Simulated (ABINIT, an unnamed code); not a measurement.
# Quasiparticle gap of CsBr (Pm-3m) in ABINIT, part 2 of 2

How does a plane-wave GW calculation on CsBr (Pm-3m) run from the first input to the gap?

ABINIT 10.8.3.22 (patched build); PBE and many-body steps on it, plane waves. Known limits of the many-body steps: not at the basis limit; no spin-orbit coupling; coarse k mesh.

So far. Step 2 (Ground state): The gap is direct, at Γ. Step 3 (Bands along the symmetry lines): The gap is 4.527 eV, as in the run before at this level.

The database entry behind the starting cell differs from later determinations by our own check (0.1 to 0.3 % short, probably kX units), so it need not match the best structure at ambient conditions.

### 4. Empty states on the mesh, 2×2×2 mesh, 147 bands

Level of this step: DFT, PBE, plane waves, norm-conserving pseudopotentials (ABINIT).

The sums over transitions need many empty states on a uniform mesh; this step solves for them.

Contents of run.abi:

```
acell 3*1.0 Angstrom
rprim 
  4.286000000000 0.000000000000 0.000000000000
  0.000000000000 4.286000000000 0.000000000000
  0.000000000000 0.000000000000 4.286000000000
ntypat 2
znucl 55 35
natom 2
typat 1 2
xred 
  0.000000000000 0.000000000000 0.000000000000
  0.500000000000 0.500000000000 0.500000000000
pp_dirpath "pseudos"
pseudos "Cs.upf, Br.upf"
ecut 19
ngkpt 2 2 2
nshiftk 1
shiftk 0 0 0
kptopt 1
chksymbreak 0
iscf -2
irdden 1
istwfk *1
nband 147
nbdbuf 12
tolwfr 1e-09
nstep 60
prtvol 0
indata_prefix "in"
outdata_prefix "out"
tmpdata_prefix "tmp"
```

Launch:

```
$ abinit run.abi > log
```

Numbers of over 12 decimals in the logs are rounded to 6 here.

Log:

```text
.Version 10.8.3.22 of ABINIT. v10.8.2 released Aug 2026.

 Symmetries : space group Pm -3 m (#221); Bravais cP (primitive cubic)
[... echo of the input left out ...]
== DATASET  1 ==================================================================
-   mpi_nproc: 1, omp_nthreads: -1 (-1 if OMP is not activated)

--- !DatasetInfo
iteration_state: {dtset: 1, }
dimensions: {natom: 2, nkpt: 4, mband: 147, nsppol: 1, nspinor: 1, nspden: 1, mpw: 2176, }
cutoff_energies: {ecut:  19.0, pawecutdg:  -1.0, }
electrons: {nelect:   1.60000000E+01, charge:   0.00000000E+00, occopt:   1.00000000E+00, tsmear:   1.00000000E-02, }

 Real(R)+Recip(G) space primitive vectors, cartesian coordinates (Bohr,Bohr^-1):
 R(1)=  8.0993662  0.0000000  0.0000000  G(1)=  0.1234665  0.0000000  0.0000000
 R(2)=  0.0000000  8.0993662  0.0000000  G(2)=  0.0000000  0.1234665  0.0000000
 R(3)=  0.0000000  0.0000000  8.0993662  G(3)=  0.0000000  0.0000000  0.1234665
 Unit cell volume ucvol=  5.3131625E+02 bohr^3
 Angles (23,13,12)=  9.00000000E+01  9.00000000E+01  9.00000000E+01 degrees

 getcut: wavevector=  0.0000  0.0000  0.0000  ngfft=  32  32  32
         ecut(hartree)=     19.000   => boxcut(ratio)=   2.01352

--- Pseudopotential description ------------------------------------------------
- Cs Generated using ONCVPSP code by D. R. Hamann
- 55.00000   9.00000  171031                  znucl, zion, pspdat
12 -101130 3 -1 2414                          pspcod,pspxc,lmax,lloc,mmax
     nproj     2     2     2     2
  pspatm : epsatm=   22.81663564
         --- l  ekb(1:nproj) -->
             0    6.176104    0.756334
             1    6.263084    0.786397
             2    3.737592    0.906929
[...]
pspatm: atomic psp has been read  and splines computed

- Br Generated using ONCVPSP code by D. R. Hamann
- 35.00000   7.00000  171031                  znucl, zion, pspdat
12 -101130 2 -1 1098                          pspcod,pspxc,lmax,lloc,mmax
     nproj     2     2     2     0
  pspatm : epsatm=   11.64859065
         --- l  ekb(1:nproj) -->
[...]
pspatm: atomic psp has been read  and splines computed

--------------------------------------------------------------------------------

================================================================================
 prteigrs : about to open file out_EIG
 Non-SCF case, kpt    1 (  0.00000  0.00000  0.00000), residuals and eigenvalues=
  6.10E-10  6.95E-11  7.69E-11  2.67E-10  7.05E-10  9.09E-11  4.39E-10  8.49E-10
  4.28E-11  6.23E-11  6.05E-10  3.36E-11  7.27E-11  4.79E-10  1.06E-10  5.46E-10
  8.26E-11  1.57E-10  7.71E-10  5.03E-11  1.97E-10  6.71E-10  4.38E-11  1.51E-10
[...]
-6.7626E-01 -4.0436E-01 -1.8348E-01 -1.8348E-01 -1.8348E-01  5.0190E-02
  5.0190E-02  5.0190E-02  2.1655E-01  2.3134E-01  2.3134E-01  3.8629E-01
  3.8629E-01  3.8629E-01  4.9582E-01  4.9582E-01  5.4273E-01  5.4273E-01
[...]
2.7626E+00  2.7626E+00  2.7767E+00  2.7767E+00  2.7767E+00  2.7797E+00
  2.8481E+00  2.8481E+00  2.8481E+00  2.8544E+00  2.9030E+00  2.9030E+00
[...]
prteigrs : prtvol=0 or 1, do not print more k-points.

--- !ResultsGS
iteration_state: {dtset: 1, }
comment   : Summary of ground state results
lattice_vectors:
- [  8.0993662,   0.0000000,   0.0000000, ]
- [  0.0000000,   8.0993662,   0.0000000, ]
- [  0.0000000,   0.0000000,   8.0993662, ]
lattice_lengths: [   8.09937,    8.09937,    8.09937, ]
lattice_angles: [ 90.000,  90.000,  90.000, ] # degrees, (23, 13, 12)
lattice_volume:   5.3131625E+02
convergence: {deltae:  0.000E+00, res2:  0.000E+00, residm:  9.983E-10, diffor:  0.000E+00, }
etotal    :  -3.92390151E+01
entropy   :   0.00000000E+00
fermie    :   5.01902092E-02
cartesian_stress_tensor: null
pressure_GPa: null
xred      :
- [  0.0000E+00,   0.0000E+00,   0.0000E+00, Cs]
- [  5.0000E-01,   5.0000E-01,   5.0000E-01, Br]
cartesian_forces: null
force_length_stats: {min: null, max: null, mean: null, }

 Integrated electronic density in atomic spheres:
 ------------------------------------------------
 Atom  Sphere_radius  Integrated_density
[...]
================================================================================

 ----iterations are completed or convergence reached----

 Mean square residual over all n,k,spin=   35.776E-11; max=  99.828E-11
 reduced coordinates (array xred) for    2 atoms
[...]
0.500000000000      0.500000000000      0.500000000000

 cartesian coordinates (angstrom) at end:
    1      0.000000     0.000000     0.000000
    2      2.143000     2.143000     2.143000
 length scales=  1.889726125908  1.889726125908  1.889726125908 bohr
              =  1.000000000000  1.000000000000  1.000000000000 angstroms
 prteigrs : about to open file out_EIG
 Eigenvalues (hartree) for nkpt=   4  k points:
 kpt#   1, nband=147, wtk=  0.12500, kpt=  0.0000  0.0000  0.0000 (reduced coord)
[...]
2.62329    2.62522    2.62522    2.76256    2.76256    2.76256    2.77668    2.77668
   2.77668    2.77973    2.84814    2.84814    2.84814    2.85439    2.90296    2.90296
   2.90400    2.90687    2.90687
 prteigrs : prtvol=0 or 1, do not print more k-points.

== END DATASET(S) ==============================================================
================================================================================

 -outvars: echo values of variables after computation  --------
            nband         147
             nkpt           4
          spgroup         221
 [... the other variables as echoed above ...]

 Calculation completed.
```

This step gave:

- gap: 4.527 eV
- k of the valence top: 0, 0, 0
- k of the conduction bottom: 0, 0, 0
- least direct gap: 4.527 eV
- k points computed: 4
- lowest point of the top converged band, above the valence top: 69.2854 eV

On this mesh the gap is 4.527 eV.

### 5. Screening, 2×2×2 mesh, 135 bands, screening to 176.9 eV

The RPA dielectric matrix is built and inverted for each q.

This step: RPA screening on PBE, plane waves, norm-conserving pseudopotentials.

run.abi: that of step 4 with these lines changed.

```diff
@@ -20,10 +20,11 @@
 chksymbreak 0
-iscf -2
-irdden 1
 istwfk *1
-nband 147
-nbdbuf 12
-tolwfr 1e-09
-nstep 60
-prtvol 0
+occopt 1
+irdwfk 1
+optdriver 3
+nband 135
+ecuteps 6.5
+inclvkb 2
+awtr 1
+symchi 1
 indata_prefix "in"
```

Launch:

```
$ abinit run.abi > log
```

Log:

```text
.Version 10.8.3.22 of ABINIT. v10.8.2 released Aug 2026.

 Symmetries : space group Pm -3 m (#221); Bravais cP (primitive cubic)
[... echo of the input left out ...]
== DATASET  1 ==================================================================
-   mpi_nproc: 1, omp_nthreads: -1 (-1 if OMP is not activated)

--- !DatasetInfo
iteration_state: {dtset: 1, }
dimensions: {natom: 2, nkpt: 4, mband: 135, nsppol: 1, nspinor: 1, nspden: 1, mpw: 2176, }
cutoff_energies: {ecut:  19.0, pawecutdg:  -1.0, }
electrons: {nelect:   1.60000000E+01, charge:   0.00000000E+00, occopt:   1.00000000E+00, tsmear:   1.00000000E-02, }

 SCREENING: Calculation of the susceptibility and dielectric matrices

 Based on a program developped by R.W. Godby, V. Olevano, G. Onida, and L. Reining.
 Incorporated in ABINIT by V. Olevano, G.-M. Rignanese, and M. Torrent.
.Using double precision arithmetic ; gwpc =  8

[... cell and pseudopotentials left out ...]
--------------------------------------------------------------------------------

 ==== K-mesh for the wavefunctions ====
 Number of points in the irreducible wedge :     4
[... list of points left out ...]
 Together with 48 symmetry operations and time-reversal symmetry
 yields     8 points in the full Brillouin Zone.

 ==== Q-mesh for the screening function ====
 Number of points in the irreducible wedge :     4
[... list of points left out ...]
 Together with 48 symmetry operations and time-reversal symmetry
 yields     8 points in the full Brillouin Zone.

 setmesh: FFT mesh size selected  =    25x   25x   25
          total number of points  =        15625

 vcoul_init : cutoff-mode = AUXILIARY_FUNCTION
 q-points for optical limit:   1
     1)      0.000010    0.000020    0.000030

- screening: taking advantage of time-reversal symmetry
- Maximum band index for partially occupied states nbvw = 8
- Remaining bands to be divided among processors   nbcw = 127
- Number of bands treated by each node ~127

 Number of electrons calculated from density =   16.0000; Expected =   16.0000
 average of density, n =  0.030114
 r_s =    1.9940
 omega_plasma =   16.7394 [eV]

 calculating chi0 at frequencies [eV] :
  1    0.000000E+00    0.000000E+00
  2    0.000000E+00    1.673937E+01

--------------------------------------------------------------------------------
  q-point number  1        q = ( 0.000000, 0.000000, 0.000000) [r.l.u.]
--------------------------------------------------------------------------------
[... chi0 elements left out ...]
 For q-point:  0.000010 0.000020 0.000030
  dielectric constant =   3.3764
  dielectric constant without local fields =   3.9780

  Average fulfillment of the sum rule on Im[epsilon] for q-point    1 :     89.04  [%]
[... wings left out ...]
  q-point number  2        q = ( 0.500000, 0.000000, 0.000000) [r.l.u.]
--------------------------------------------------------------------------------
[... chi0 elements left out ...]
  Average fulfillment of the sum rule on Im[epsilon] for q-point    2 :     95.28  [%]

 [... 2 further q-points ...]
```

This step gave:

* ε∞ with local fields, on this mesh, along the program's q direction: 3.376
* the same without local fields: 3.978
* plasma frequency: 16.74 eV
* plane waves in the screening matrix: 437

Local fields lower ε∞ by 15 %. On a Γ-centred mesh this coarse the value itself is usually too large, while a short band sum pulls it down.

### 6. Self-energy, 2×2×2 mesh, 135 bands, screening to 176.9 eV

The self-energy is evaluated for the states that the input lists, and the levels follow from it, in one-shot runs by the linearised quasiparticle equation.

This step: G0W0 on PBE, plane waves, norm-conserving pseudopotentials.

run.abi: that of step 5 with these lines changed.

```diff
@@ -23,8 +23,15 @@
 irdwfk 1
-optdriver 3
+optdriver 4
 nband 135
+gwcalctyp 0
+ecutsigx 19
+symsigma 1
+nkptgw 1
+kptgw 
+  0.0000000000 0.0000000000 0.0000000000
+bdgw 
+  6 11
 ecuteps 6.5
-inclvkb 2
-awtr 1
-symchi 1
+irdscr 1
+ppmodel 1
 indata_prefix "in"
```

Launch:

```
$ abinit run.abi > log
```

Log:

```text
.Version 10.8.3.22 of ABINIT. v10.8.2 released Aug 2026.

 Symmetries : space group Pm -3 m (#221); Bravais cP (primitive cubic)
[... echo of the input left out ...]
== DATASET  1 ==================================================================
-   mpi_nproc: 1, omp_nthreads: -1 (-1 if OMP is not activated)

--- !DatasetInfo
iteration_state: {dtset: 1, }
dimensions: {natom: 2, nkpt: 4, mband: 135, nsppol: 1, nspinor: 1, nspden: 1, mpw: 2176, }
cutoff_energies: {ecut:  19.0, pawecutdg:  -1.0, }
electrons: {nelect:   1.60000000E+01, charge:   0.00000000E+00, occopt:   1.00000000E+00, tsmear:   1.00000000E-02, }

 SIGMA: Calculation of the GW corrections

 Based on a program developped by R.W. Godby, V. Olevano, G. Onida, and L. Reining.
 Incorporated in ABINIT by V. Olevano, G.-M. Rignanese, and M. Torrent.
.Using double precision arithmetic ; gwpc =  8

[... cell and pseudopotentials left out ...]
--------------------------------------------------------------------------------

 ==== K-mesh for the wavefunctions ====
 Number of points in the irreducible wedge :     4
[... list of points left out ...]
 Together with 48 symmetry operations and time-reversal symmetry
 yields     8 points in the full Brillouin Zone.

 ==== Q-mesh for screening function ====
 Number of points in the irreducible wedge :     4
[... list of points left out ...]
 Together with 48 symmetry operations and time-reversal symmetry
 yields     8 points in the full Brillouin Zone.

 vcoul_init : cutoff-mode = AUXILIARY_FUNCTION
 q-points for optical limit:   1
     1)      0.000010    0.000020    0.000030
 setmesh: FFT mesh size selected  =    32x   32x   32
          total number of points  =        32768

 Number of electrons calculated from density =   16.0000; Expected =   16.0000
 average of density, n =  0.030114
 r_s =    1.9940
 omega_plasma =   16.7394 [eV]

 === KS Band Gaps ===
  >>>> For spin  1
   Minimum direct gap =   4.5267 [eV], located at k-point      :   0.0000  0.0000  0.0000
   Fundamental gap    =   4.5267 [eV], Top of valence bands at :   0.0000  0.0000  0.0000
                                       Bottom of conduction at :   0.0000  0.0000  0.0000
 SIGMA fundamental parameters:
 PLASMON POLE MODEL  1
 number of plane-waves for SigmaX                 2103
 number of plane-waves for SigmaC and W            437
 number of plane-waves for wavefunctions          2103
 number of bands                                   135
 number of independent spin polarizations            1
 number of spinorial components                      1
 number of k-points in IBZ                           4
 number of q-points in IBZ                           4
 number of symmetry operations                      48
 number of k-points in BZ                            8
 number of q-points in BZ                            8
 number of frequencies for dSigma/dE                 9
 frequency step for dSigma/dE [eV]                0.25
 number of omega for Sigma on real axis              0
 max omega for Sigma on real axis  [eV]           0.00
 zcut for avoiding poles [eV]                     0.10

 EPSILON^-1 parameters (SCR file):
 dimension of the eps^-1 matrix on file            437
 dimension of the eps^-1 matrix used               437
 number of plane-waves for wavefunctions          2103
 number of bands                                   135
 number of q-points in IBZ                           4
 number of frequencies                               2
 number of real frequencies                          1
 number of imag frequencies                          1

 matrix elements of self-energy operator (all in [eV])

 Perturbative Calculation

--- !SelfEnergy_ee
iteration_state: {dtset: 1, }
kpoint     : [   0.000,    0.000,    0.000, ]
spin       : 1
KS_gap     :    4.527
QP_gap     :    6.400
Delta_QP_KS:    1.873
data: !SigmaeeData |
     Band     E0 <VxcDFT>   SigX SigC(E0)      Z dSigC/dE  Sig(E)    E-E0       E
        6   1.366 -12.789 -16.375   2.031   0.809  -0.236 -14.047  -1.258   0.107
        7   1.366 -12.789 -16.375   2.031   0.809  -0.236 -14.047  -1.258   0.107
        8   1.366 -12.789 -16.375   2.031   0.809  -0.236 -14.047  -1.258   0.107
        9   5.892  -7.224  -3.143  -3.357   0.848  -0.179  -6.609   0.615   6.507
       10   6.295  -7.280  -3.266  -3.218   0.843  -0.186  -6.609   0.671   6.966
       11   6.295  -7.280  -3.266  -3.218   0.843  -0.186  -6.609   0.671   6.966

== END DATASET(S) ==============================================================
================================================================================

 -outvars: echo values of variables after computation  --------
           etotal      0.0000000000E+00
            nband         135
             nkpt           4
          spgroup         221
 [... the other variables as echoed above ...]

 Calculation completed.
```

Numbers from this step:

* G0W0 gap on the points computed: 6.400 eV
* starting gap on the mesh: 4.527 eV
* k of the valence top: 0, 0, 0
* k of the conduction bottom: 0, 0, 0
* Z at the valence top: 0.809
* Z at the conduction bottom: 0.848
* least direct G0W0 gap on the computed points: 6.400 eV

The gap on the mesh goes from 4.53 eV to 6.40 eV, a correction of +1.87 eV.

Limits: finite bands, cutoff and mesh; no spin-orbit coupling; coarse k mesh. v1 is the top filled band, c1 the lowest empty one. Levels before and after the correction, in eV, zero at the valence-band top of each column:

```csv
,conduction bottom,valence top
Kohn-Sham,4.53,0.00
G0W0,6.40,0.00
```

|  | level | energy (eV) |
| --- | --- | --- |
| Kohn-Sham | Γ v3-v1 | 0.000 |
| Kohn-Sham | Γ c1 | 4.527 |
| Kohn-Sham | Γ c2-c3 | 4.929 |
| G0W0 | Γ v3-v1 | 0.000 |
| G0W0 | Γ c1 | 6.400 |
| G0W0 | Γ c2-c3 | 6.859 |

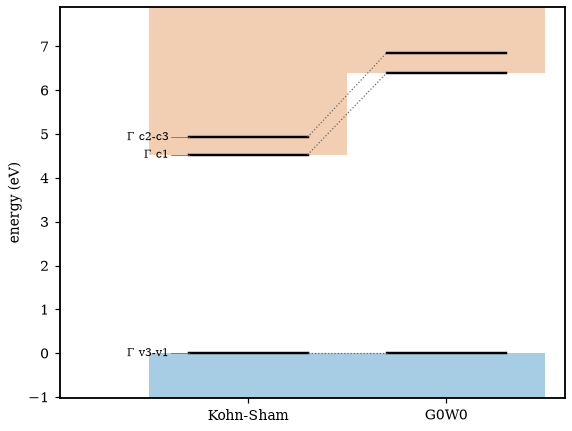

Levels before and after the correction. Shaded: valence and conduction bands.

### 8. What came out

- PBE gap: 4.53 eV, direct
- G0W0 gap on the mesh: 6.40 eV
- GW settings: 2×2×2 mesh, 135 bands, screening to 176.9 eV, Godby-Needs plasmon pole
- known limits: not at the basis limit; no spin-orbit coupling; coarse k mesh

In words: G0W0 moves the gap on the mesh from 4.53 eV to 6.40 eV (+1.87 eV), with Z of 0.81 and 0.85 at the edges. Local fields lower the RPA ε∞ on this mesh from 3.98 to 3.38; a Γ-centred mesh this coarse tends to raise both, most where the direct gap is narrow, while a short band sum lowers them. Only 1 of the mesh's irreducible points was corrected, so a valley elsewhere could overtake. Bands and cutoff are finite, so the gap is not at the basis limit. The miss can reach some tenths of an eV and take either sign; the mesh is an error of its own. In the G0W0 run levels were corrected at 1 k point alone, so a gap called «on the mesh» is the least over those, and an edge elsewhere would be missed. The 2×2×2 mesh is coarse for this cell, which bears on the long-range parts of exchange and screening. The many-body steps are scalar-relativistic: spin-orbit coupling is not in them.

[Paths, hosts, dates, memory and timing lines, banners, echoed tables and standing remarks are left out of the program output.]

[Logs are printed without paths, hosts, clocks, repeated set-up lines and the standing remarks that a program may print on its own settings, such as how far it seeks lower states.]

[Runs of the session that timed out or met a known fault of the program may be left out.]

[Hosts, paths, dates, database ids (printed as entryN), source tags and the programs' standing remarks are cut or masked in the printed files.]

[G0W0 gaps are taken among the corrected bands and points alone; a level outside them can change the order at an edge.]

[Where the unnamed code stands beside ABINIT at settings called matched, ABINIT's density can come from a denser mesh and the files from another edition; pairs whose starting gaps differed by over 0.03 eV were left out, so agreement reads better than it is.]
